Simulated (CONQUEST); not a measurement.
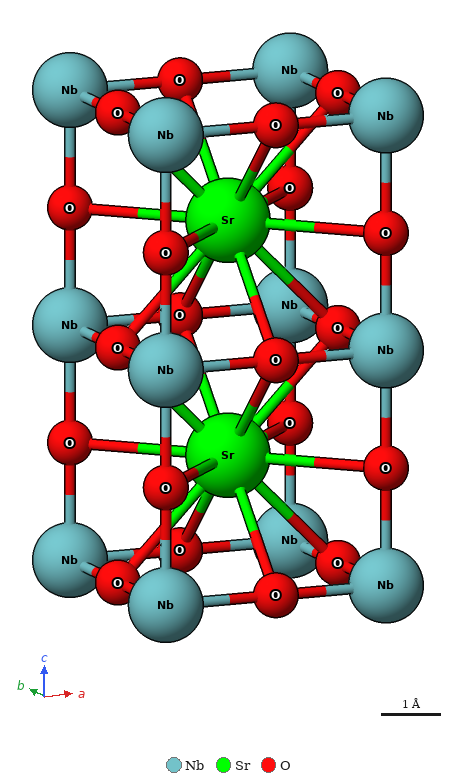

*The structure as given in the input (ball-and-stick view of the cell of the calculation, repeated 1 × 1 × 2, seen slightly off an axis).*

**Band-structure run of SrNbO₃**

The run: band-structure run of SrNbO₃ (Pm-3m, 5 atoms in the cell). Method and program: Kohn-Sham DFT of a periodic cell, PBE with D2, PseudoDojo NC PBE, no spin polarisation (CONQUEST 1.3).

The structure derives from a Materials Project entry.

The input:
```
IO.Title SrNbO3
IO.Coordinates coords.dat
IO.FractionalAtomicCoords T
IO.Iprint 2
IO.Iprint_init 1
General.NumberOfSpecies 3
General.PseudopotentialType hamann
General.DFT_D2 T
AtomMove.TypeOfRun static
AtomMove.FullStress T
Grid.GridCutoff 120
DM.SolutionMethod diagon
Diag.MPMesh F
Diag.kT 0.00099223
minE.SCTolerance 1e-6
SC.MaxIters 100
minE.SelfConsistent F
General.LoadRho T
Diag.KspaceLines T
Diag.NumKptLines 6
Diag.NumKpts 10
IO.writeDOS T
%block ChemicalSpeciesLabel
1 92.910 Nb
2 87.620 Sr
3 16.000 O
%endblock
%block Diag.KpointLines
0.000000 0.000000 0.000000
0.000000 0.500000 0.000000
0.000000 0.500000 0.000000
0.500000 0.500000 0.000000
0.500000 0.500000 0.000000
0.000000 0.000000 0.000000
0.000000 0.000000 0.000000
0.500000 0.500000 0.500000
0.500000 0.500000 0.500000
0.000000 0.500000 0.000000
0.500000 0.500000 0.000000
0.500000 0.500000 0.500000
%endblock
```

Hardware: 1 thread of Intel Xeon @ 2.90GHz (Ice Lake), 16 GiB of memory available, shared host.

Launch command:
```bash
Conquest (self-consistent run, then this one in the same folder)
```

Log:
```
Simulation cell dimensions:     7.6906 a0 x     7.6906 a0 x     7.6906 a0

      Atomic coordinates (a0)
         Atom         X         Y         Z  Species
            1    0.0000    0.0000    0.0000        1
            2    3.8453    3.8453    3.8453        2
            3    0.0000    0.0000    3.8453        3
            4    3.8453    0.0000    0.0000        3
            5    0.0000    3.8453    0.0000        3
    Using
        This calculation includes non-local pseudopotentials,
         with a maximum core radius of     10.09830799

    Job title: SrNbO3
    Job to be run: static calculation

    Ground state search:
      Support functions represented with PAO basis
      1:1 PAO to SF mapping
      Non-spin-polarised electrons
      Solving for the K matrix using diagonalisation
      Using Fermi-Dirac smearing

    Integration grid size:     40 x   40 x   40

    Integration grid spacing:  0.192 a0 x 0.192 a0 x 0.192 a0

    Number of species:  3
    --------------------------------------------------------
    |   #  mass (au)  Charge (e)  SF Rad (a0)  NSF  Label  |
    --------------------------------------------------------
    |   1     92.910      13.000        8.652   19  Nb     |
    |   2     87.620      10.000       10.382   14  Sr     |
    |   3     16.000       6.000        5.191   13  O      |
    --------------------------------------------------------

    The functional used will be GGA PBE96

           radial cut-off to be used is taken to be max PAO cut-off radius for this species:    8.306981

           greatest ang. mom. for making density from PAOs:  2

           radial cut-off to be used is taken to be max PAO cut-off radius for this species:   10.098308

           greatest ang. mom. for making density from PAOs:  2

           radial cut-off to be used is taken to be max PAO cut-off radius for this species:    4.914330

           greatest ang. mom. for making density from PAOs:  2
    Minimum blocs/proc is     1000. Maximum blocs/proc is     1000
    set_atom_dens: In set_atomic_density, electrons :      41.000000000000
 matrix_size & matrix_size_padH =           72          72

    Screened ion int: energy:    -108.112353468821 Ha

          Harris-Foulkes Energy            :      -146.399671032273147 Ha
          GroundState Energy (E-(1/2)TS)   :      -146.399721922174876 Ha
          Free Energy (E-TS)               :      -146.399772812076606 Ha
          DFT Total Energy                 :      -146.329489836119762 Ha
          Total number of electrons        :        41.000072719645431
      | Number of electrons      =        41.000073
      |* band energy as 2Tr[K.H] =       -34.068210617098117 Ha
      |  screened ion-ion energy =      -108.112353468820586 Ha
      |  Ha correction           =        -0.272160814486612 Ha
      |  XC correction           =        -3.885431411034161 Ha
      | GS Energy as E-(1/2)TS   =      -146.399721922174876 Ha
      | Free Energy as E-TS      =      -146.399772812076606 Ha
      |* Harris-Foulkes energy   =      -146.399671032273147 Ha
      |* DFT total energy        =      -146.329489836119762 Ha
      |  estimated accuracy      =        -0.070181196153385 Ha
    get_E_and_F: Change in energy during last step of electronic optimisation:  0.00000E+00

    BIBLIOGRAPHY: Please consider citing the following references in the conquest.bib file

    CONQUEST:         Bowler2002pt, Miyazaki2004, Nakata2020
    Basis:            Bowler2019
    DM:               Bowler:2006xr
    Pseudopotentials: Hamann2013, Bowler2019
    XC functional:    Perdew1996
```

Summary:

```tsv
quantity	value
outcome	converged
space group (tolerance 0.01 Å)	Pm-3m (221)
electrons treated	41
Fermi energy of the self-consistent step	−5.037 eV
gap on the band path	0.00 eV
wall time	18 s
peak memory	0.56 GiB
```

Remarks:

The cell holds an odd number of electrons but the run has no spin polarisation, so it comes out as a metal.
